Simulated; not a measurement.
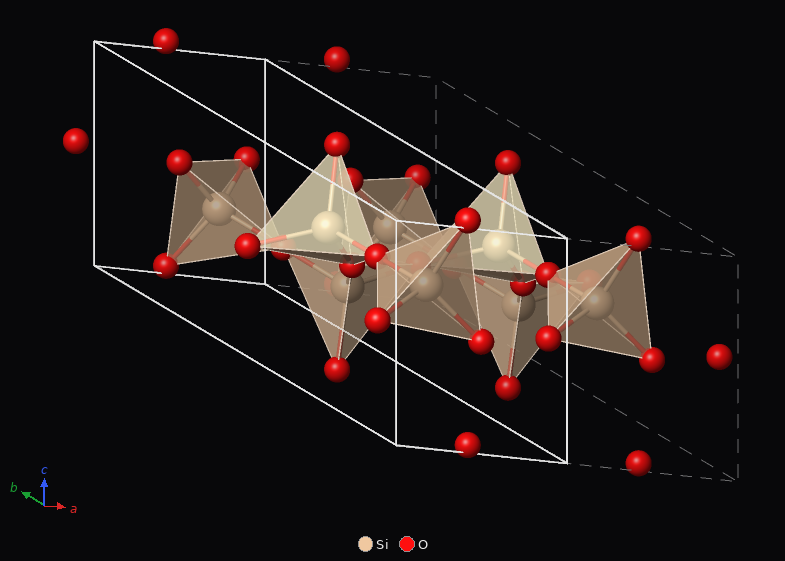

An orthographic polyhedral view of the structure, from a general direction. A block of 2×1×1 cells is shown, with one simulation cell in solid outline. A few atoms beyond the faces are included.

The calculation's input:
```yaml
crystal:
  lattice:
    - [5.186797, 0.0, 0.0]
    - [0.0, 8.464716, 0.0]
    - [-2.551056, 0.0, 4.561638]
  atoms:
    - { symbol: Si, position: [0.622418, 0.93879, 0.352393] }
    - { symbol: Si, position: [0.377582, 0.43879, 0.647607] }
    - { symbol: Si, position: [0.289101, 0.06358, 0.685681] }
    - { symbol: Si, position: [0.710899, 0.56358, 0.314319] }
    - { symbol: O, position: [0.938629, 0.026641, 0.529064] }
    - { symbol: O, position: [0.061371, 0.526641, 0.470936] }
    - { symbol: O, position: [0.440817, 0.012241, 0.026405] }
    - { symbol: O, position: [0.563709, 0.465108, 0.476241] }
    - { symbol: O, position: [0.333517, 0.251141, 0.665983] }
    - { symbol: O, position: [0.559183, 0.512241, 0.973595] }
    - { symbol: O, position: [0.436291, 0.965108, 0.523759] }
    - { symbol: O, position: [0.666483, 0.751141, 0.334017] }
basis:
  ecutwfc: 420
kpoints:
  mp_grid: { grid: [6, 4, 6] }
hamiltonian:
  xc: lda
scf:
  occupations: { method: gaussian, width: 0.02 }
output:
  forces: true
  stress: true
  eigenvalues: true
  populations: true
```
Run as:
```sh
dft run input.yaml --threads 2 --pin off --max-ram 5120MiB --backend cpu --events-out ev --progress --plain --runs-dir out
```

Method used: DFT LDA, scalar-relativistic, plane waves, PAW. It ran with a 420 eV plane-wave basis, a 6×4×6 grid in reciprocal space, Gaussian smearing of 0.02 eV, no spin polarisation.

Is it conducting or gapped at this level?

An insulator at this level, with a gap of 5.23 eV on the k-mesh (the true edges may lie between mesh points, so the gap can be somewhat smaller).

Which way would the volume go on relaxing?

The computed pressure is -5.0 GPa (stretched: it would shrink).

The structure was taken from a structure listed in the Materials Project. Earlier steps of the study may have refined or changed the cell and positions. An electronic-structure calculation with the program was run on it.

At this level of theory the cell isn't at rest (stretched, at -5 GPa), so its distances can differ from those at equilibrium, the more so the softer the solid.

The LDA single point behind this (12 atoms in its input) needed 26 s of wall time on 2 threads of AMD EPYC 7R43 (Zen 3), with a peak memory of 0.69 GiB. The host was shared, so the time is rough. The program was a development build.
